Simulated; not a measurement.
# Al2O3: a line through a two-coordinate scan

One line of a two-coordinate grid on Al2O3 (R3m, No. 160; 5 atoms in the cell): strain +e along z and -e/2 along x and y is varied, at amplitude of mode 4 (231 cm⁻¹) = 0.000 Å.

Program: an electronic-structure code. Level of theory: DFT LDA, scalar-relativistic, plane waves, PAW. These are calculated values, not measurements.

### 1 The structure to begin with

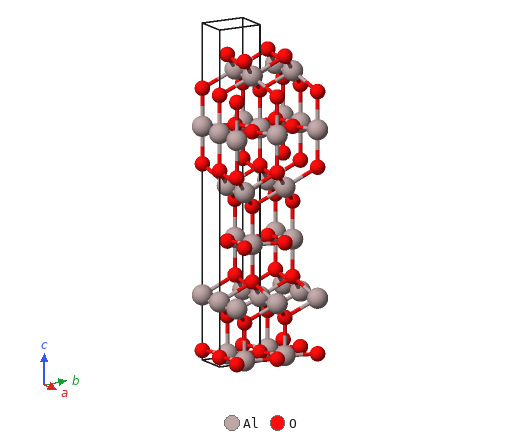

Start, viewed slightly off an axis; aluminium light grey, oxygen red. 2×2×1 cells are drawn. The cell drawn here is the conventional one.

Structure file:

```xyz
5
Lattice="1.4942 0.8627 5.7177 -1.4942 0.8627 5.7177 0.0000 -1.7253 5.7177" Properties=species:S:1:pos:R:3 pbc="T T T"
Al    0.0000    0.0000   13.8429
Al    0.0000    0.0000    5.2601
O     0.0000    0.0000   16.6704
O     0.0000    0.0000    7.1682
O     0.0000    0.0000    3.3203
```

It goes back to an entry of the Materials Project, which need not be the stable form.

It is the result of an earlier relaxation at this level (volume 8.84 Å³/atom; gap on the mesh: 4.36 eV).

### 2 Plan of the line

The energy is mapped over a normal mode and a strain (zone-centre modes of the cell shown).

- amplitude of mode 4 (231 cm⁻¹), largest displacement in the unstrained cell: 7 values from −0.173 to 0.173 Å
- strain +e along z and -e/2 along x and y: 7 values from −7.00 to 7.00 %

Nothing else is relaxed (the pattern is fixed in fractional coordinates). Energies count from the relaxed high-symmetry cell. Points are written as (first, second).

The modes come from a phonon run on the reference cell, made beforehand.

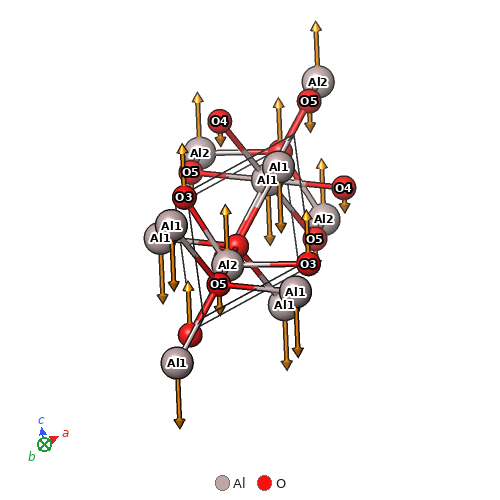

The reference structure; orange arrows give the pattern of the mode.

Displacement patterns for an amplitude of 1 (Å):

```csv
atom,x1,y1,z1
Al1,-0.500,0.866,0.000
Al2,0.451,-0.781,0.000
O3,0.423,-0.733,0.000
O4,-0.141,0.244,0.000
O5,-0.199,0.345,0.000
```

### 3 The run at (0.000 Å, −7.00 %)

input.yaml reads:

```yaml
crystal:
  lattice:
    - [1.546462099, 0.8928503091, 5.3174620174]
    - [-1.546462099, 0.8928503091, 5.3174620174]
    - [0.0, -1.7857006183, 5.3174620174]
  atoms:
    - { symbol: Al, position: [0.8070175507, 0.8070175507, 0.8070175507] }
    - { symbol: Al, position: [0.3066577902, 0.3066577902, 0.3066577902] }
    - { symbol: O, position: [0.9718568122, 0.9718568122, 0.9718568122] }
    - { symbol: O, position: [0.4178961341, 0.4178961341, 0.4178961341] }
    - { symbol: O, position: [0.1935706928, 0.1935706928, 0.1935706928] }
basis:
  ecutwfc: 520.0
kpoints:
  mp_grid: { grid: [9, 9, 9] }
hamiltonian:
  xc: lda
scf:
  occupations: { method: gaussian, width: 0.05 }
output:
  forces: true
  stress: true
  eigenvalues: true
```

Command:

```sh
$ dft run input.yaml --threads 1 --pin off --max-ram 2048MiB --backend cpu --events-out ev --progress --plain --runs-dir out
```

Log:

```text
Warning: RAYON_NUM_THREADS=1 ignored (pool sized by the plan → 1); use --threads N
basis.fft_grid_basis auto: the FFT boxes are laid along the combinations [[1, 0, -1], [0, 1, -1], [0, 0, 1]] of the cell's own vectors, 3.093, 3.093 and 5.609 Å long. The dense box has 24×24×45 points. Along the cell's own vectors, as sized, it would have 45×45×45, 3.52 times as many. Of the 6 symmetry operations that the crystal satisfies within crystal.symmetry.tolerance (time reversal apart; of a slab, those that keep its plane) the dense box along the cell's own vectors carries 6, and the one as laid loses 4 of those. basis.fft_grid_basis: typed keeps the cell's own vectors: state it where this run's energies or levels are differenced outside the engine with another run's, or held beside a run that keeps those vectors.
Engine: dft, x86_64-unknown-linux-gnu
Pseudopotentials: kind: paw
Pseudopotential: Al, paw, valence charge 3, recommended cutoff 420 eV (normal), Al.paw
Pseudopotential: O, paw, valence charge 6, recommended cutoff 420 eV (normal), O.paw
Functional definition: SPW92
  exchange = slater_x
  correlation = pw_c
Crystal: 5 atoms, lattice volume = 44.053 Å³
Basis set: ecut = 520 eV, 1189 PW (Γ), FFT grids on a1−a3, a2−a3, a3
Bands: 17, of which v1, the nominal top of the filled ones, is band 12 counted from 1 (11 counted from 0)
Symmetry: 6 space group operations
Space group: R3m (ITA 160), of the structure as read, at distance tolerance 3.5e-5 Å
k-points: 85 of 729 (time reversal used)
Non-local potential: Al, projectors of the file, l = 0: 2, l = 1: 2, l = 2: 1
Non-local potential: O, projectors of the file, l = 0: 2, l = 1: 2, l = 2: 1
PAW form: soft (Blöchl's): semilocal exchange-correlation on the pseudo side does not see the compensation charge
PAW frozen core: Al, regenerated for the run's functional, and the local potential with it (the file was generated under x = pbe(κ = 0.804, μ = 0.2195149727645171), c = pbe(β = 0.06672455060314922))
PAW frozen core: O, regenerated for the run's functional, and the local potential with it (the file was generated under x = pbe(κ = 0.804, μ = 0.2195149727645171), c = pbe(β = 0.06672455060314922))
PAW one-centre angular grid: Al, 110 points (default); XC on 64 Gauss nodes
PAW one-centre angular grid: O, 110 points (default); XC on 64 Gauss nodes
Initial density: superposition of atomic densities (neutral atoms: chi_scale 0, normalization atom), corrected by the library's trained network
Initial wavefunctions: pseudopotential atomic-orbital guess
Functional: x = slater, c = lda
SCF iter   1: F=—  HF=-2699.034486 eV  |F-HF|=—  |Δ(HF+E_count)|=         —  Δρ=1.55e-2  dr2=9.44e-2  ethr=1.77e-3  ⟨swp⟩=6.0  Hψ=8331  notcnv=0
preconditioner: auto → none  [insulator: Δε(μ)=3.780 eV  Ē_g=16.296 eV  σ=0.050 eV  W_gap=1.00  n_scr=10 (ndim 8)  ℏωp=27.4 eV  f_vac=0.000  D(μ)=0.00/eV (n_scr^D=0)  ε∞_Penn≈3.8]
SCF iter   2: F=—  HF=-2699.007345 eV  |F-HF|=—  |Δ(HF+E_count)|=   2.71e-2  Δρ=3.41e-3  dr2=3.06e-3  ethr=3.93e-4  ⟨swp⟩=2.9  Hψ=3212  notcnv=0  defer=85
SCF iter   3: F=—  HF=-2699.006320 eV  |F-HF|=—  |Δ(HF+E_count)|=   1.02e-3  Δρ=1.20e-3  dr2=2.76e-4  ethr=1.28e-5  ⟨swp⟩=2.0  Hψ=2069  notcnv=0
automatic band count: iteration 3 solves 16 bands in place of 17: the levels show a gap, and the empty bands left out lie too high to hold charge; the band table lists the bands solved (type scf.n_extra_bands for more)
SCF iter   4: F=—  HF=-2699.006213 eV  |F-HF|=—  |Δ(HF+E_count)|=   1.07e-4  Δρ=1.08e-4  dr2=3.92e-6  ethr=1.15e-6  ⟨swp⟩=2.0  Hψ=2143  notcnv=0
SCF iter   5: F=—  HF=-2699.006213 eV  |F-HF|=—  |Δ(HF+E_count)|=   7.19e-7  Δρ=2.18e-5  dr2=8.33e-8  ethr=1.63e-8  ⟨swp⟩=2.0  Hψ=2136  notcnv=0
SCF iter   6: F=-2699.006213 eV  HF=-2699.006213 eV  |F-HF|=2.45e-9  |Δ(HF+E_count)|=   8.01e-9  Δρ=4.11e-6  dr2=4.12e-9  ethr=3.47e-10  ⟨swp⟩=2.1  Hψ=5088  notcnv=0
SCF 1 converged in 6 iterations: F = -2699.006213 eV  dr2 = 4.12e-9
SCF converged after 6 iterations
Free energy (F): -2699.006213 eV
Harris-Foulkes:  -2699.006213 eV  (|F-HF|=2.45e-9)
Internal energy: -2699.006213 eV  (E = F + TS)
E sigma→0 (E₀):  -2699.006213 eV
Fermi energy:    9.848734 eV
--- Per-component energies (eV) ---
  E_band       = 21.330977
  E_kinetic    = 587.690263
  E_local      = -1028.693025  (includes V_loc(G=0)·N_el)
  E_nonlocal   = 170.579863
  E_hartree    = 379.174550
  E_xc         = -301.559751
  E_vxc        = -345.366729  (∫ρ·V_xc dr)
  E_paw        = -1330.526825  (= ΣΔE_a)
  E_vpaw       = -121.230651  (= ΣTr[D̂ρ^β])
  E_aug_tail   = 0.002351  (compensation charges beyond the density's cutoff)
  E_ewald      = -1176.075837
  E_core_change = 0.402198  (= ΣΔE_core)
  E_smearing   = -0.000000  (= −TS)
  E_closure    = 0.000000  (closes the sum)
  Σ components = -2699.006213   (vs F -2699.006213, Δ=0.00e0)
--- Forces (eV/Å), atoms counted from 1 ---
  atom   1  Al     0.00000000    -0.00000000     0.50435070
  atom   2  Al     0.00000000     0.00000000    -0.36241135
  atom   3  O     -0.00000000     0.00000000    -0.10985848
  atom   4  O      0.00000000    -0.00000000     0.97359170
  atom   5  O     -0.00000000     0.00000000    -1.00566856
  max |Σ_I F_I| component: 4.01e-6 eV/Å
--- Stress (GPa, compression-positive) ---
      -11.715912       0.000000       0.000000
        0.000000     -11.715912      -0.000000
        0.000000      -0.000000      25.522467
  P = ⅓ Tr σ = 0.6969 GPa (6.969 kbar)
--- Band table (eV; the first three rows and the last of 85) ---
  k-point 0: bands = ["-11.7335", "-9.4627", "-8.9843", "2.6060", "3.7728", "4.4427", "4.4427", "5.2588", "5.2588", "6.4120", "6.4120", "7.8755", "11.8220", "15.2550", "15.7065", "19.4479"]
  k-point 1: bands = ["-11.5972", "-9.4465", "-8.9254", "2.3259", "3.4135", "4.3325", "4.4095", "5.1092", "5.3633", "6.0382", "6.4861", "7.7110", "12.4983", "15.5459", "15.8028", "19.4088"]
  k-point 2: bands = ["-11.2118", "-9.3856", "-8.8260", "1.7136", "2.7029", "4.0237", "4.0839", "4.7843", "5.0092", "6.0201", "6.6041", "7.4155", "13.7175", "15.5525", "16.4848", "19.0576"]
  k-point 84: bands = ["-10.9498", "-10.8126", "-8.1523", "2.0853", "3.8208", "4.1740", "4.6029", "5.0597", "5.4888", "6.2599", "6.2695", "7.1007", "13.4760", "14.5060", "15.6987", "19.1781"]
```

Wall time 3.4 s (1 thread of Intel Xeon 6975P-C (Granite Rapids), shared host); peak memory 0.42 GiB.

That is 0.370 eV from the zero.

### 4 Grid point (0.000 Å, −4.67 %)

Edit input.yaml of step 3 so:

```diff
@@ -2,5 +2,5 @@
   lattice:
-    - [1.546462099, 0.8928503091, 5.3174620174]
-    - [-1.546462099, 0.8928503091, 5.3174620174]
-    - [0.0, -1.7857006183, 5.3174620174]
+    - [1.5290550618, 0.8828003515, 5.4506844529]
+    - [-1.5290550618, 0.8828003515, 5.4506844529]
+    - [0.0, -1.7656007031, 5.4506844529]
   atoms:
```

Command:

```sh
$ dft run input.yaml --threads 1 --pin off --max-ram 2048MiB --backend cpu --events-out ev --progress --plain --runs-dir out
```

Log:

```text
Warning: RAYON_NUM_THREADS=1 ignored (pool sized by the plan → 1); use --threads N
basis.fft_grid_basis auto: the FFT boxes are laid along the combinations [[1, 0, -1], [0, 1, -1], [0, 0, 1]] of the cell's own vectors, 3.058, 3.058 and 5.730 Å long. The dense box has 24×24×45 points. Along the cell's own vectors, as sized, it would have 45×45×45, 3.52 times as many. Of the 6 symmetry operations that the crystal satisfies within crystal.symmetry.tolerance (time reversal apart; of a slab, those that keep its plane) the dense box along the cell's own vectors carries 6, and the one as laid loses 4 of those. basis.fft_grid_basis: typed keeps the cell's own vectors: state it where this run's energies or levels are differenced outside the engine with another run's, or held beside a run that keeps those vectors.
[... 7 set-up lines as earlier in the session ...]
Crystal: 5 atoms, lattice volume = 44.146 Å³
Basis set: ecut = 520 eV, 1203 PW (Γ), FFT grids on a1−a3, a2−a3, a3
Bands: 17, of which v1, the nominal top of the filled ones, is band 12 counted from 1 (11 counted from 0)
[... 2 set-up lines as earlier in the session ...]
k-points: 85 of 729 (time reversal used)
[... 10 set-up lines as earlier in the session ...]
SCF iter   1: F=—  HF=-2699.239959 eV  |F-HF|=—  |Δ(HF+E_count)|=         —  Δρ=1.54e-2  dr2=9.32e-2  ethr=1.77e-3  ⟨swp⟩=5.9  Hψ=8306  notcnv=0
preconditioner: auto → none  [insulator: Δε(μ)=3.916 eV  Ē_g=16.393 eV  σ=0.050 eV  W_gap=1.00  n_scr=10 (ndim 8)  ℏωp=27.4 eV  f_vac=0.000  D(μ)=0.00/eV (n_scr^D=0)  ε∞_Penn≈3.8]
SCF iter   2: F=—  HF=-2699.213046 eV  |F-HF|=—  |Δ(HF+E_count)|=   2.69e-2  Δρ=3.38e-3  dr2=2.99e-3  ethr=3.88e-4  ⟨swp⟩=2.9  Hψ=3223  notcnv=0  defer=85
SCF iter   3: F=—  HF=-2699.212019 eV  |F-HF|=—  |Δ(HF+E_count)|=   1.03e-3  Δρ=1.20e-3  dr2=2.77e-4  ethr=1.24e-5  ⟨swp⟩=2.0  Hψ=2087  notcnv=0
automatic band count: iteration 3 solves 16 bands in place of 17: the levels show a gap, and the empty bands left out lie too high to hold charge; the band table lists the bands solved (type scf.n_extra_bands for more)
SCF iter   4: F=—  HF=-2699.211908 eV  |F-HF|=—  |Δ(HF+E_count)|=   1.11e-4  Δρ=9.14e-5  dr2=3.01e-6  ethr=1.16e-6  ⟨swp⟩=2.0  Hψ=2135  notcnv=0
SCF iter   5: F=—  HF=-2699.211908 eV  |F-HF|=—  |Δ(HF+E_count)|=   2.78e-7  Δρ=2.06e-5  dr2=7.84e-8  ethr=1.25e-8  ⟨swp⟩=2.0  Hψ=2135  notcnv=0
SCF iter   6: F=-2699.211908 eV  HF=-2699.211908 eV  |F-HF|=3.03e-9  |Δ(HF+E_count)|=   8.95e-9  Δρ=4.56e-6  dr2=4.97e-9  ethr=3.27e-10  ⟨swp⟩=2.1  Hψ=4938  notcnv=0
SCF 1 converged in 6 iterations: F = -2699.211908 eV  dr2 = 4.97e-9
SCF converged after 6 iterations
Free energy (F): -2699.211908 eV
Harris-Foulkes:  -2699.211908 eV  (|F-HF|=3.03e-9)
Internal energy: -2699.211908 eV  (E = F + TS)
E sigma→0 (E₀):  -2699.211908 eV
Fermi energy:    9.881797 eV
--- Per-component energies (eV) ---
  E_band       = 19.756196
  E_kinetic    = 587.321564
  E_local      = -1027.271473  (includes V_loc(G=0)·N_el)
  E_nonlocal   = 170.547684
  E_hartree    = 377.810493
  E_xc         = -301.462690
  E_vxc        = -345.235918  (∫ρ·V_xc dr)
  E_paw        = -1330.528979  (= ΣΔE_a)
  E_vpaw       = -121.228790  (= ΣTr[D̂ρ^β])
  E_aug_tail   = 0.002381  (compensation charges beyond the density's cutoff)
  E_ewald      = -1176.033084
  E_core_change = 0.402198  (= ΣΔE_core)
  E_smearing   = -0.000000  (= −TS)
  E_closure    = 0.000000  (closes the sum)
  Σ components = -2699.211908   (vs F -2699.211908, Δ=0.00e0)
--- Forces (eV/Å), atoms counted from 1 ---
  atom   1  Al     0.00000000    -0.00000000     0.31030602
  atom   2  Al     0.00000000     0.00000000    -0.22270592
  atom   3  O      0.00000000     0.00000000    -0.05344850
  atom   4  O      0.00000000    -0.00000000     0.51398411
  atom   5  O      0.00000000     0.00000000    -0.54813596
  max |Σ_I F_I| component: 2.44e-7 eV/Å
--- Stress (GPa, compression-positive) ---
       -8.644858       0.000000       0.000000
        0.000000      -8.644858      -0.000000
        0.000000      -0.000000      16.262308
  P = ⅓ Tr σ = -0.3425 GPa (-3.425 kbar)
--- Band table (eV; the first three rows and the last of 85) ---
  k-point 0: bands = ["-11.7805", "-9.7137", "-8.9988", "2.6015", "3.5951", "4.2649", "4.2649", "5.3964", "5.3964", "6.4591", "6.4591", "7.8413", "11.9223", "15.2287", "15.6236", "19.6664"]
  k-point 1: bands = ["-11.6428", "-9.6759", "-8.9454", "2.3144", "3.3261", "4.1667", "4.2320", "5.2449", "5.3800", "6.0680", "6.5111", "7.6697", "12.5986", "15.5591", "15.7839", "19.5026"]
  k-point 2: bands = ["-11.2552", "-9.5704", "-8.8442", "1.6756", "2.6939", "3.8952", "3.9388", "4.9165", "4.9210", "5.9661", "6.5825", "7.3278", "13.8149", "15.6475", "16.5533", "19.0346"]
  k-point 84: bands = ["-11.1104", "-10.8125", "-8.2795", "1.9370", "3.6676", "4.0756", "4.6673", "5.1006", "5.5007", "6.2401", "6.3414", "7.0522", "13.5936", "14.5197", "15.6654", "19.3508"]
```

It took 3.5 s on 1 thread of Intel Xeon 6975P-C (Granite Rapids), shared host; peak memory 0.41 GiB.

Energy on the map's scale: 0.164 eV.

### 5 Changed: xc rpbe, ecutwfc left out

Edit input.yaml of step 4 so:

```diff
@@ -11,4 +11,2 @@
     - { symbol: O, position: [0.1935706928, 0.1935706928, 0.1935706928] }
-basis:
-  ecutwfc: 520.0
 kpoints:
@@ -16,3 +14,3 @@
 hamiltonian:
-  xc: lda
+  xc: rpbe
 scf:
@@ -21,3 +19,3 @@
   forces: true
+  eigenvalues: true
   stress: true
-  eigenvalues: true
```

Command:

```sh
$ dft run input.yaml --threads 1 --pin off --max-ram 2048MiB --backend cpu --events-out ev --progress --plain --runs-dir out
```

Log:

```text
Warning: RAYON_NUM_THREADS=1 ignored (pool sized by the plan → 1); use --threads N
basis.fft_grid_basis auto: the FFT boxes are laid along the combinations [[1, 0, -1], [0, 1, -1], [0, 0, 1]] of the cell's own vectors, 3.058, 3.058 and 5.730 Å long. The dense box has 24×24×40 points. Along the cell's own vectors, as sized, it would have 40×40×40, 2.78 times as many. Of the 6 symmetry operations that the crystal satisfies within crystal.symmetry.tolerance (time reversal apart; of a slab, those that keep its plane) the dense box along the cell's own vectors carries 6, and the one as laid loses 4 of those. basis.fft_grid_basis: typed keeps the cell's own vectors: state it where this run's energies or levels are differenced outside the engine with another run's, or held beside a run that keeps those vectors.
[... 4 set-up lines as earlier in the session ...]
Functional definition: RPBE
  parameter kappa = 0.804
  parameter beta = 0.06672455060314922
  exchange = rpbe_x(kappa = kappa, mu = beta*pi^2/3)
  correlation = pbe_c(beta = beta)
Crystal: 5 atoms, lattice volume = 44.146 Å³
Basis set: ecut = 420 eV, 841 PW (Γ), FFT grids on a1−a3, a2−a3, a3, exchange–correlation on 48×48×80 points (8 copies of the dense FFT grid, shifted against one another)
Bands: 17, of which v1, the nominal top of the filled ones, is band 12 counted from 1 (11 counted from 0)
[... 2 set-up lines as earlier in the session ...]
k-points: 85 of 729 (time reversal used)
[... 9 set-up lines as earlier in the session ...]
Functional: x = rpbe, c = pbe(β = 0.06672455060314922)
SCF iter   1: F=—  HF=-2794.861593 eV  |F-HF|=—  |Δ(HF+E_count)|=         —  Δρ=5.15e-3  dr2=1.14e-2  ethr=1.77e-3  ⟨swp⟩=5.9  Hψ=8278  notcnv=0
preconditioner: auto → none  [insulator: Δε(μ)=4.293 eV  Ē_g=16.950 eV  σ=0.050 eV  W_gap=1.00  n_scr=10 (ndim 8)  ℏωp=27.4 eV  f_vac=0.000  D(μ)=0.00/eV (n_scr^D=0)  ε∞_Penn≈3.6]
SCF iter   2: F=—  HF=-2794.859799 eV  |F-HF|=—  |Δ(HF+E_count)|=   1.79e-3  Δρ=2.01e-3  dr2=1.00e-3  ethr=4.73e-5  ⟨swp⟩=2.6  Hψ=3200  notcnv=0  defer=52
SCF iter   3: F=—  HF=-2794.859980 eV  |F-HF|=—  |Δ(HF+E_count)|=   1.81e-4  Δρ=5.84e-4  dr2=8.20e-5  ethr=4.18e-6  ⟨swp⟩=2.0  Hψ=2153  notcnv=0
automatic band count: iteration 3 solves 16 bands in place of 17: the levels show a gap, and the empty bands left out lie too high to hold charge; the band table lists the bands solved (type scf.n_extra_bands for more)
SCF iter   4: F=—  HF=-2794.860036 eV  |F-HF|=—  |Δ(HF+E_count)|=   5.64e-5  Δρ=7.04e-5  dr2=1.23e-6  ethr=3.42e-7  ⟨swp⟩=2.6  Hψ=2494  notcnv=0
iter 5 did not close the SCF: its close was put off for the readings that it lacked (scf_convergence_deferred on its scf_iter line)
SCF iter   5: F=-2794.860038 eV  HF=-2794.860038 eV  |F-HF|=1.22e-7  |Δ(HF+E_count)|=   1.32e-6  Δρ=1.73e-5  dr2=9.28e-8  ethr=5.11e-9  ⟨swp⟩=2.0  Hψ=2167  notcnv=0
SCF iter   6: F=-2794.860038 eV  HF=-2794.860038 eV  |F-HF|=4.50e-9  |Δ(HF+E_count)|=   1.56e-7  Δρ=4.29e-6  dr2=6.45e-9  ethr=3.87e-10  ⟨swp⟩=2.1  Hψ=5048  notcnv=0
SCF 1 converged in 6 iterations: F = -2794.860038 eV  dr2 = 6.45e-9
SCF converged after 6 iterations
Free energy (F): -2794.860038 eV
Harris-Foulkes:  -2794.860038 eV  (|F-HF|=4.50e-9)
Internal energy: -2794.860038 eV  (E = F + TS)
E sigma→0 (E₀):  -2794.860038 eV
Fermi energy:    10.464473 eV
--- Per-component energies (eV) ---
  E_band       = 30.311764
  E_kinetic    = 594.075940
  E_local      = -1027.465918  (includes V_loc(G=0)·N_el)
  E_nonlocal   = 159.660713
  E_hartree    = 384.011000
  E_xc         = -308.181881
  E_vxc        = -349.014966  (∫ρ·V_xc dr)
  E_paw        = -1420.837059  (= ΣΔE_a)
  E_vpaw       = -114.972252  (= ΣTr[D̂ρ^β])
  E_aug_tail   = 0.007477  (compensation charges beyond the density's cutoff)
  E_ewald      = -1176.033084
  E_core_change = -0.097227  (= ΣΔE_core)
  E_smearing   = -0.000000  (= −TS)
  E_closure    = 0.000000  (closes the sum)
  Σ components = -2794.860038   (vs F -2794.860038, Δ=0.00e0)
--- Forces (eV/Å), atoms counted from 1 ---
  atom   1  Al    -0.00000000    -0.00000000     0.31437607
  atom   2  Al     0.00000000     0.00000000    -0.24320372
  atom   3  O      0.00000000     0.00000000    -0.06565979
  atom   4  O      0.00000000    -0.00000000     0.54177888
  atom   5  O      0.00000000     0.00000000    -0.54728005
  max |Σ_I F_I| component: 1.14e-5 eV/Å
--- Stress (GPa, compression-positive) ---
        8.040106       0.000000       0.000000
        0.000000       8.040106      -0.000000
        0.000000      -0.000000      33.474410
  P = ⅓ Tr σ = 16.5182 GPa (165.182 kbar)
--- Band table (eV; the first three rows and the last of 85) ---
  k-point 0: bands = ["-11.5670", "-9.5958", "-8.8901", "3.1440", "4.1390", "4.7893", "4.7893", "5.9188", "5.9188", "6.9727", "6.9727", "8.3365", "12.5924", "16.0618", "16.4322", "20.6202"]
  k-point 1: bands = ["-11.4352", "-9.5609", "-8.8433", "2.8674", "3.8806", "4.6946", "4.7594", "5.7718", "5.9061", "6.5887", "7.0220", "8.1679", "13.2728", "16.3811", "16.6098", "20.4462"]
  k-point 2: bands = ["-11.0656", "-9.4641", "-8.7563", "2.2533", "3.2734", "4.4337", "4.4742", "5.4521", "5.4565", "6.4920", "7.0908", "7.8304", "14.5238", "16.4887", "17.3843", "19.9274"]
  k-point 84: bands = ["-10.9337", "-10.6221", "-8.2348", "2.5261", "4.2041", "4.6056", "5.2034", "5.6242", "6.0217", "6.7520", "6.8557", "7.5489", "14.3035", "15.2513", "16.5466", "20.2770"]
```

It took 2.7 s on 1 thread of Intel Xeon 6975P-C (Granite Rapids), shared host; peak memory 0.4 GiB.

```csv
run,ending,energy change,pressure (GPa),gap (eV),force (eV/Å),cycles,time
step 4,converged,-,-0.3,4.08,0.55,6,3.5 s
variant,converged,not comparable,16.5,4.26,0.55,6,2.7 s
```

After a change of functional the difference of the totals has no physical meaning; the pressure goes from -0.3 to 16.5 GPa and the gap on the mesh goes from 4.08 to 4.26 eV. The cutoff changed too.

(Part 1 of 2 ends here.)
